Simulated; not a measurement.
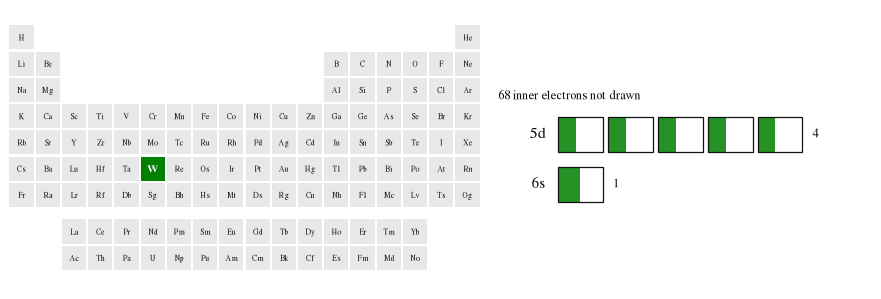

Left, the place of tungsten in the periodic table; right, the outer shells as the input fills them: a box for each of the 2l + 1 orbitals, shaded by the share of the shell that is filled, with the electron count at the right.

# Run report: W⁺, atomic calculation

- system: the tungsten ion W⁺ in the configuration [Xe] 4f14 5d4 6s1.
- method: scalar-relativistic Kohn-Sham, XLYP, spin-unpolarised, spherical densities, point nucleus (the in-house radial solver)

### The input
```
Z 74
configuration [Xe] 4f14 5d4 6s1
relativity scalar-relativistic
functional xlyp
spin unpolarised
nucleus point
c 137.035999084
```

Energies in input and log are in hartree, lengths in bohr.

Launched within a batch (the task file carries these settings):
```bash
python <driver script> task.json out
```

### Log
```
1s      1   2.0000       -2554.72142817
2s      1   2.0000        -441.16245695
2p      1   6.0000        -385.81890650
3s      1   2.0000        -101.80464406
3p      1   6.0000         -85.41973347
3d      1  10.0000         -66.58437090
4s      1   2.0000         -21.21003992
4p      1   6.0000         -15.83646659
4d      1  10.0000          -9.02984061
4f      1  14.0000          -1.48946425
5s      1   2.0000          -3.17789385
5p      1   6.0000          -1.85927093
5d      1   4.0000          -0.42796450
6s      1   1.0000          -0.44811808
Etot -16144.07955052871
Ekin 17792.85003073656
Encl -39898.24168575461
Eh 6285.681059981587
Exc -324.3689554922464
err 9.568376764230882e-09
it 15
```

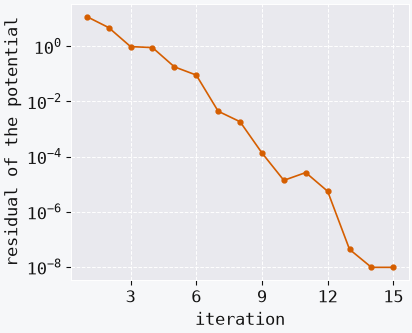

Convergence: residual of the potential against the iteration. The residual falls almost steadily, with no more than small rises or pauses. It goes from 12 to 9.6×10⁻⁹ in 15 steps.

### Orbitals

```
orbital  occupation  energy (eV)  ⟨r⟩ (bohr)  outer maximum (bohr)
     1s           2     −69517.5     0.01834                0.0115
     2s           2     −12004.6     0.07755                0.0657
     2p           6     −10498.7     0.06943                0.0539
     3s           2      −2770.2      0.2010                 0.185
     3p           6      −2324.4      0.2013                 0.183
     3d          10      −1811.9      0.1824                 0.149
     4s           2     −577.155      0.4495                 0.421
     4p           6     −430.932      0.4780                 0.441
     4d          10     −245.714      0.5114                 0.452
     5s           2      −86.475       1.067                 0.962
     5p           6      −50.593       1.249                  1.09
     4f          14      −40.530      0.6079                 0.428
     6s           1      −12.194       2.973                  2.57
     5d           4      −11.646       1.975                  1.49
```

### Slater integrals of the outer shells (hartree)

| integral | value |
| --- | --- |
| F0(5d,5d) | 0.4612 |
| F2(5d,5d) | 0.2327 |
| F4(5d,5d) | 0.1512 |
| F0(5d,6s) | 0.3495 |
| G2(5d,6s) | 0.1044 |
| F0(5d,4f) | 0.6086 |
| F2(5d,4f) | 0.1313 |
| F4(5d,4f) | 0.0604 |
| G1(5d,4f) | 0.0500 |
| G3(5d,4f) | 0.0430 |
| G5(5d,4f) | 0.0333 |
| F0(5d,5p) | 0.5496 |
| F2(5d,5p) | 0.2552 |
| G1(5d,5p) | 0.2957 |
| G3(5d,5p) | 0.1810 |
| F0(6s,6s) | 0.3032 |
| F0(6s,4f) | 0.3983 |
| G3(6s,4f) | 0.0116 |
| F0(6s,5p) | 0.3776 |
| G1(6s,5p) | 0.0289 |

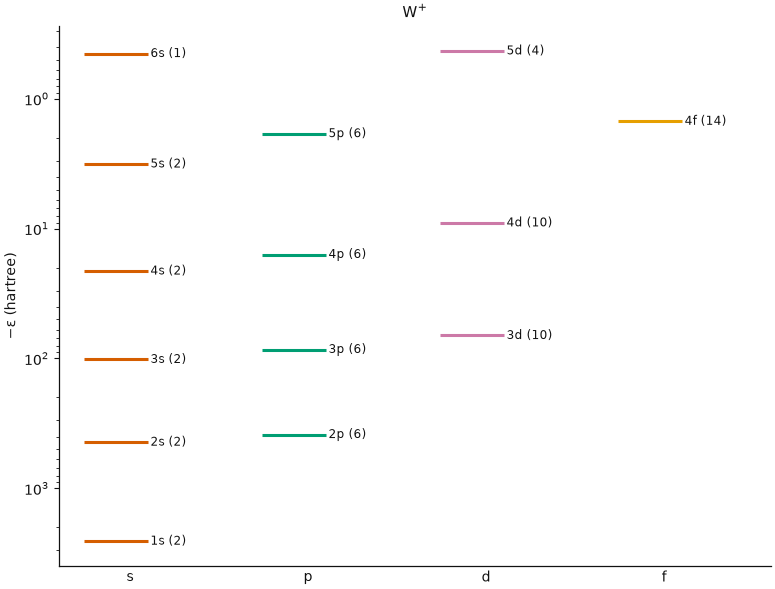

All occupied levels, on a logarithmic scale of binding energy, are drawn by angular momentum (occupations in brackets). The highest occupied level is 5d at −0.428 hartree. The highest 3 occupied levels, from the top down, are 5d (−0.428 hartree), 6s (−0.448 hartree), 4f (−1.49 hartree).

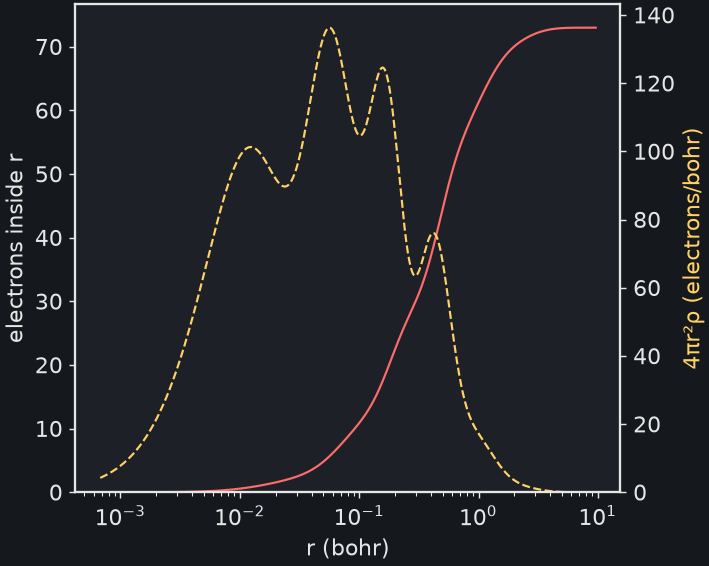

The number of electrons inside radius r (solid) and the radial density 4πr²ρ (dashed). The count levels off at 73 electrons. Half of them lie within 0.392 bohr, 90 % within 1.32 bohr and 99 % within 3.20 bohr. The radial density has minima at 0.0239, 0.102 and 0.295 bohr, where the count stands at 1.9, 11.1 and 29.9; these part the shells that the density resolves.

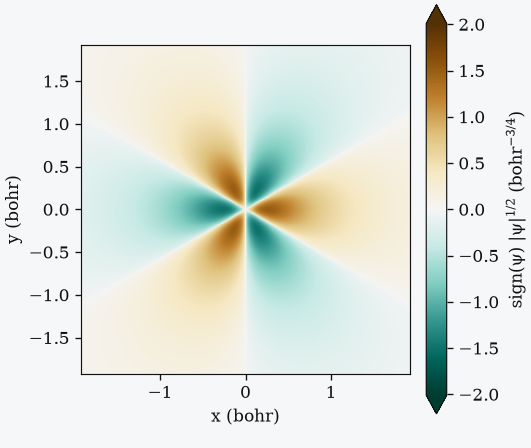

The 4f(x(x²−3y²)) orbital. The radial function comes from the spherical calculation and is multiplied by a real spherical harmonic; the overall sign is chosen so that the largest lobe of P(r) is positive; at the scalar-relativistic level it is the large component. In the xy plane through the nucleus, the colour gives the signed square root of ψ. It has three nodal planes that hold the z axis and no radial node. The maximum of P² lies at 0.428 bohr, ⟨r⟩ = 0.608 bohr, 90 % of the charge lies within 1.01 bohr, and the eigenvalue is −40.5 eV, with 14 electrons in the shell.

### Summary

```
                       quantity                                                                 value
                        outcome                                                             converged
                   total energy                                                   −16144.0796 hartree
                 kinetic energy                                                    17792.8500 hartree
        electron–nucleus energy                                                   −39898.2417 hartree
                 Hartree energy                                                     6285.6811 hartree
    exchange–correlation energy                                                   −324.368955 hartree
radius at density 0.001 e/bohr³                                                             4.33 bohr
                 SCF iterations                                                                    15
                       hardware  1 thread of Arm Neoverse V2, 95 GiB of memory available, shared host
```

Run time: the run behind this took 0.17 s of wall time on one thread of Arm Neoverse V2. The machine was shared, so the time is rough.
